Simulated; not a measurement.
Os: field-gradient calculation

System: Os (P6₃/mmc, 2 atoms in the cell).
Method: DFT, PBEsol, PAW with the program's default frozen-core files, scalar-relativistic, no spin polarisation.

The structure derives from an entry of the Crystallography Open Database. Its volume is 0.97 times that of the source entry. It belongs to a series of runs on one base structure; here: volume scaled by 0.975, PAW files.

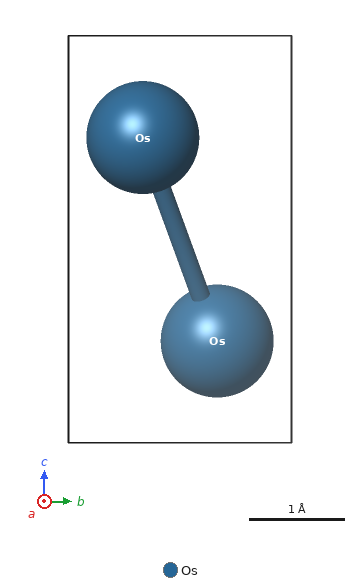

**Figure 1.** The structure as given in the input (ball-and-stick view of the cell of the calculation, along the a axis). Near neighbours in the crystal (not all of them lie inside the picture): Os has 12 Os at 2.65 to 2.71 Å.

## Input file
```yaml
crystal:
  lattice:
    - [2.7111232592, 0.0, 0.0]
    - [-1.3555616296, 2.3479016152, 0.0]
    - [0.0, 0.0, 4.2833982837]
  atoms:
    - { symbol: Os, position: [0.3333333333, 0.6666666667, 0.25] }
    - { symbol: Os, position: [0.6666666667, 0.3333333333, 0.75] }
kpoints:
  mp_grid: { grid: [15, 15, 9] }
scf:
  occupations: { method: fermi_dirac, width: 0.05 }
hamiltonian:
  xc: pbesol
  pseudopotentials: { kind: paw }
output:
  forces: true
  stress: true
  eigenvalues: true
  efg: { contact_densities: true }
  write_density: true
  write_potential: true
  elf: true
  volumetric_format: npy
```

Run on 1 thread of Intel Xeon (Sapphire Rapids), 64 GiB of memory available, shared host.

Command:
```bash
dft run input.yaml --threads 1 --pin off --max-ram 3072MiB --backend cpu --events-out ev --progress --plain --runs-dir out
```

## Log
```
Os: output.efg is read without spin–orbit coupling, which moves field gradients at and beside such atoms by some per cent and up to a factor of two; PAW files take it under magnetization.noncollinear and magnetization.spin_orbit
Engine: dft, x86_64-unknown-linux-gnu
Pseudopotentials: kind: paw
Pseudopotential: Os, paw, valence charge 16, recommended cutoff 420 eV (normal), Os.paw
Functional definition: PBEsol
  exchange = pbesol_x
  correlation = pbesol_c
Crystal: 2 atoms, lattice volume = 27.266 Å³
Basis set: ecut = 420 eV, 537 PW (Γ), exchange–correlation on 40×40×60 points (8 copies of the dense FFT grid, shifted against one another)
Bands: 20, of which v1, the nominal top of the filled ones, is band 16 counted from 1 (15 counted from 0)
Symmetry: 24 space group operations
Space group: P63/mmc (ITA 194), of the structure as read, at distance tolerance 3.0e-5 Å
k-points: 135 of 2025
Non-local potential: Os, projectors of the file, l = 0: 3, l = 1: 2, l = 2: 2, l = 3: 1
PAW form: soft (Blöchl's): semilocal exchange-correlation on the pseudo side does not see the compensation charge
PAW frozen core: Os, regenerated for the run's functional, and the local potential with it (the file was generated under x = pbe(κ = 0.804, μ = 0.2195149727645171), c = pbe(β = 0.06672455060314922))
PAW one-centre angular grid: Os, 590 points (default); XC on 64 Gauss nodes
Initial density: superposition of atomic densities (neutral atoms: chi_scale 0, normalization atom), corrected by the library's trained network
Initial wavefunctions: pseudopotential atomic-orbital guess
Functional: x = pbesol(κ = 0.804, μ = 0.12345679012345678), c = pbesol(β = 0.046)
SCF iter   1: F=—  HF=-22502.115840 eV  |F-HF|=—  |Δ(HF+E_count)|=         —  Δρ=1.07e-2  dr2=1.39e-2  ethr=1.77e-3  ⟨swp⟩=4.9  Hψ=10692  notcnv=0
preconditioner: auto → none  [metal: Δε(μ)=0.036 eV  Ē_g=7.129 eV  σ=0.050 eV  W_gap=0.18  n_scr=8 (ndim 8)  ℏωp=28.4 eV  f_vac=0.000  D(μ)=0.91/eV (n_scr^D=2)  sad-step TF]
SCF iter   2: F=—  HF=-22502.115424 eV  |F-HF|=—  |Δ(HF+E_count)|=   4.16e-4  Δρ=6.08e-3  dr2=4.28e-3  ethr=4.35e-5  ⟨swp⟩=1.2  Hψ=3900  notcnv=0
SCF iter   3: F=—  HF=-22502.115288 eV  |F-HF|=—  |Δ(HF+E_count)|=   1.36e-4  Δρ=3.13e-4  dr2=1.76e-5  ethr=1.34e-5  ⟨swp⟩=2.0  Hψ=3709  notcnv=0
SCF iter   4: F=—  HF=-22502.115305 eV  |F-HF|=—  |Δ(HF+E_count)|=   1.77e-5  Δρ=5.60e-5  dr2=6.11e-7  ethr=5.49e-8  ⟨swp⟩=2.1  Hψ=3886  notcnv=0
iter 5 did not close the SCF: its close was put off for the readings that it lacked (scf_convergence_deferred on its scf_iter line)
SCF iter   5: F=-22502.115305 eV  HF=-22502.115305 eV  |F-HF|=6.16e-9  |Δ(HF+E_count)|=   1.54e-7  Δρ=7.23e-6  dr2=1.05e-8  ethr=1.91e-9  ⟨swp⟩=2.0  Hψ=3795  notcnv=0
SCF iter   6: F=-22502.115305 eV  HF=-22502.115305 eV  |F-HF|=7.64e-11  |Δ(HF+E_count)|=   2.93e-9  Δρ=9.33e-7  dr2=1.59e-10  ethr=3.29e-11  ⟨swp⟩=5.2  Hψ=14488  notcnv=0
SCF 1 converged in 6 iterations: F = -22502.115305 eV  dr2 = 1.59e-10
  greatest PAW one-centre occupation: 1.000 electrons in one spin orbital (limit 2), on the Os atom at site 1 (counted from 0), in its partial waves of l = 0
SCF converged after 6 iterations
Free energy (F): -22502.115305 eV
Harris-Foulkes:  -22502.115305 eV  (|F-HF|=7.64e-11)
Internal energy: -22502.107368 eV  (E = F + TS)
E sigma→0 (E₀):  -22502.111336 eV
Entropy (-TS):   -0.007937 eV (-3.969 meV/atom)
Fermi energy:    26.642054 eV
--- Per-component energies (eV) ---
  E_band       = -111.932501
  E_kinetic    = 1126.787775
  E_local      = -1521.051325  (includes V_loc(G=0)·N_el)
  E_nonlocal   = 3.142867
  E_hartree    = 636.465888
  E_xc         = -531.666287
  E_vxc        = -569.115409  (∫ρ·V_xc dr)
  E_paw        = -17760.254302  (= ΣΔE_a)
  E_vpaw       = -424.627619  (= ΣTr[D̂ρ^β])
  E_aug_tail   = -0.000159  (compensation charges beyond the density's cutoff)
  E_ewald      = -4456.027691
  E_core_change = 0.495866  (= ΣΔE_core)
  E_smearing   = -0.007937  (= −TS)
  E_closure    = 0.000000  (closes the sum)
  Σ components = -22502.115305   (vs F -22502.115305, Δ=0.00e0)
--- Forces (eV/Å), atoms counted from 1 ---
  atom   1  Os     0.00000000    -0.00000000     0.00000000
  atom   2  Os    -0.00000000     0.00000000     0.00000000
  max |Σ_I F_I| component: 3.70e-17 eV/Å
--- Stress (GPa, compression-positive) ---
        8.038847      -0.000000      -0.000000
        0.000000       8.038847       0.000000
       -0.000000       0.000000       9.287653
  P = ⅓ Tr σ = 8.4551 GPa (84.551 kbar)
--- PAW observables at the nuclei: V_zz in 10²¹ V/m², potentials from the cell's mean, atoms counted from 1 ---
  atom   1  Os V_zz =    -6.154202   η = 0.0000   by run symmetry: allowed
            electrostatic potential = -15471.026439 V   contact ρ = 10298600.287818 e/Å³
  atom   2  Os V_zz =    -6.154202   η = 0.0000   by run symmetry: allowed
            electrostatic potential = -15471.026439 V   contact ρ = 10298600.287818 e/Å³
--- Band table (eV; the first three rows and the last of 135) ---
  k-point 0: bands = ["-59.9800", "-59.8488", "-20.0481", "-19.0198", "-19.0198", "-18.8255", "-18.8255", "-18.7661", "15.4377", "18.5815", "23.4636", "23.4636", "23.7346", "24.3473", "24.3473", "25.0314", "25.0314", "26.6610", "28.4182", "28.4182"]
  k-point 1: bands = ["-59.9761", "-59.8528", "-20.0118", "-19.0140", "-19.0140", "-18.8314", "-18.8314", "-18.8075", "15.5979", "18.6059", "23.3644", "23.3644", "23.6404", "24.2409", "24.2409", "25.2752", "25.2752", "26.1493", "28.4430", "28.4430"]
  k-point 2: bands = ["-59.9648", "-59.8643", "-19.9065", "-18.9973", "-18.9973", "-18.9253", "-18.8485", "-18.8485", "16.0592", "18.6447", "23.2062", "23.2062", "23.3918", "23.9746", "23.9746", "25.0062", "25.8511", "25.8511", "28.4453", "28.4453"]
  k-point 134: bands = ["-59.8407", "-59.8407", "-19.7813", "-19.7813", "-19.5298", "-19.4591", "-18.9986", "-18.9986", "20.5965", "20.5965", "21.2746", "21.6777", "23.1034", "23.1034", "25.0804", "25.4634", "28.3552", "28.3552", "34.8919", "34.8919"]
```

## File rho_z.tsv
```
# z_ang	rho[e/angstrom^3]
# format = dft-planar-average/11
# lattice	2.711123259	0.000000000	0.000000000
# lattice	-1.355561630	2.347901615	0.000000000
# lattice	0.000000000	0.000000000	4.283398284
# sites	2
# site	76	0.000000000	1.565267743	1.070849571
# site	76	1.355561630	0.782633872	3.212548713
0.000000	4.364386e-1
0.142780	4.686557e-1
0.285560	5.864561e-1
0.428340	8.310347e-1
0.571120	1.192583e0
0.713900	1.582287e0
0.856680	1.884918e0
0.999460	2.038095e0
1.142240	2.038095e0
1.285019	1.884918e0
1.427799	1.582287e0
1.570579	1.192583e0
1.713359	8.310347e-1
1.856139	5.864561e-1
1.998919	4.686557e-1
2.141699	4.364386e-1
2.284479	4.686557e-1
2.427259	5.864561e-1
2.570039	8.310347e-1
2.712819	1.192583e0
2.855599	1.582287e0
2.998379	1.884918e0
3.141159	2.038095e0
3.283939	2.038095e0
3.426719	1.884918e0
3.569499	1.582287e0
3.712279	1.192583e0
3.855058	8.310347e-1
3.997838	5.864561e-1
4.140618	4.686557e-1
```

## File v_z.tsv
```
# z_ang	v_es[eV]	v_tot[eV]
# format = dft-planar-average/11
# xc	pbesol
# density_cutoff_ev	1680
# datasets	Os=:simpson_from_first_knot:soft:shift=-879679
# lattice	2.711123259	0.000000000	0.000000000
# lattice	-1.355561630	2.347901615	0.000000000
# lattice	0.000000000	0.000000000	4.283398284
# sites	2
# site	76	0.000000000	1.565267743	1.070849571
# site	76	1.355561630	0.782633872	3.212548713
0.000000	2.340015e1	1.121229e1
0.142780	2.237340e1	9.993138e0
0.285560	1.957971e1	6.592085e0
0.428340	1.574826e1	1.764276e0
0.571120	1.173599e1	-3.457331e0
0.713900	8.209081e0	-8.124572e0
0.856680	5.599601e0	-1.156679e1
0.999460	4.204089e0	-1.337903e1
1.142240	4.204089e0	-1.337903e1
1.285019	5.599601e0	-1.156679e1
1.427799	8.209081e0	-8.124572e0
1.570579	1.173599e1	-3.457331e0
1.713359	1.574826e1	1.764276e0
1.856139	1.957971e1	6.592085e0
1.998919	2.237340e1	9.993138e0
2.141699	2.340015e1	1.121229e1
2.284479	2.237340e1	9.993138e0
2.427259	1.957971e1	6.592085e0
2.570039	1.574826e1	1.764276e0
2.712819	1.173599e1	-3.457331e0
2.855599	8.209081e0	-8.124572e0
2.998379	5.599601e0	-1.156679e1
3.141159	4.204089e0	-1.337903e1
3.283939	4.204089e0	-1.337903e1
3.426719	5.599601e0	-1.156679e1
3.569499	8.209081e0	-8.124572e0
3.712279	1.173599e1	-3.457331e0
3.855058	1.574826e1	1.764276e0
3.997838	1.957971e1	6.592085e0
4.140618	2.237340e1	9.993138e0
```

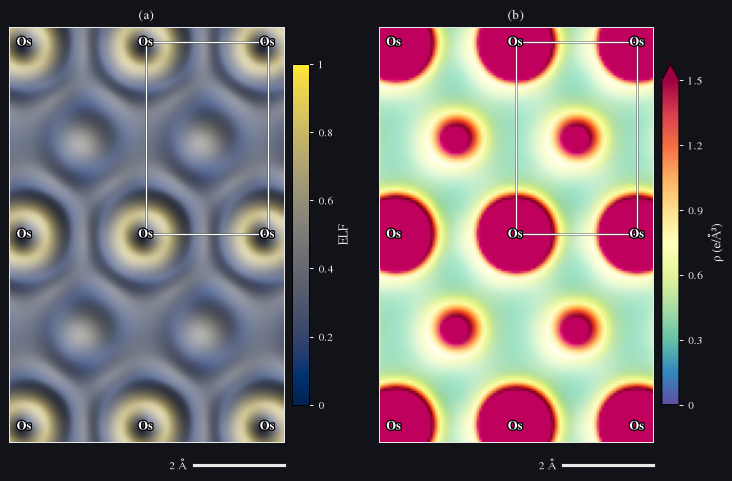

**Figure 2.** (a) electron localisation function; (b) valence pseudo-density on the (100) plane of the conventional cell. The section cuts through Os sites. Os–Os (2.71 Å): ρ is about 0.46 e/Å³ halfway; the ELF is about 0.40 at the midpoint (metallic bonding. Away from the nuclei the density in this plane falls to 0.35 e/Å³ at its lowest. The strong features right at Os lie inside the PAW spheres (semicore, d or f shells) and say nothing about bonding. The fields are those of the smooth PAW valence density.

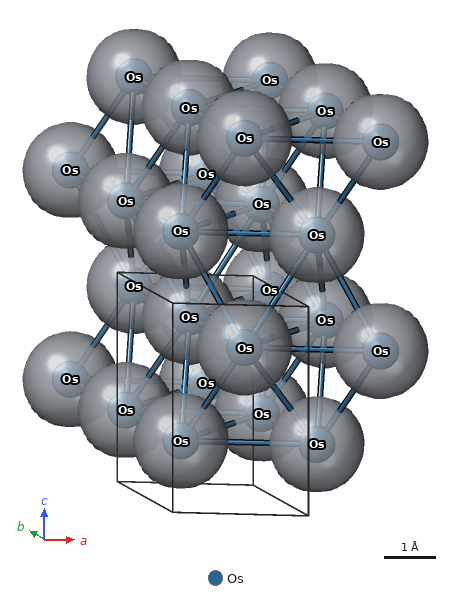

**Figure 3.** Isosurface of the valence pseudo-density at 1 e/Å³ (grey), seen slightly off an axis. Sticks mark near contacts. The outline is the cell set on symmetry axes. At this value the density breaks into separate islands; it holds about 70 % of the electrons treated as valence (semicore included). It is pinched off along the Os–Os (2.65 Å) and Os–Os (2.71 Å) contacts. On the grid the lowest density along these lines, outside the cores, is 0.52 e/Å³ (Os–Os, 2.65 Å) and 0.47 e/Å³ (Os–Os, 2.71 Å).

## Results in brief

| quantity | value |
| --- | --- |
| outcome | converged |
| space group (tolerance 0.01 Å) | P6₃/mmc (194) |
| electrons treated | 32 |
| free energy | −22502.1153 eV |
| Fermi energy | 26.642 eV |
| pressure | 8.46 GPa |
| field gradient V_zz (10²¹ V/m²) | Os −6.15, Os −6.15 |
| largest force (length of the vector) | under 0.001 eV/Å |
| wall time | 4.1 s |
| peak memory | 0.45 GiB |

The program warns: the field gradients leave out spin–orbit coupling. Spin–orbit coupling is left out, which matters for Os. The cell is under a pressure of 8.5 GPa at this level, so it is not at its equilibrium volume.
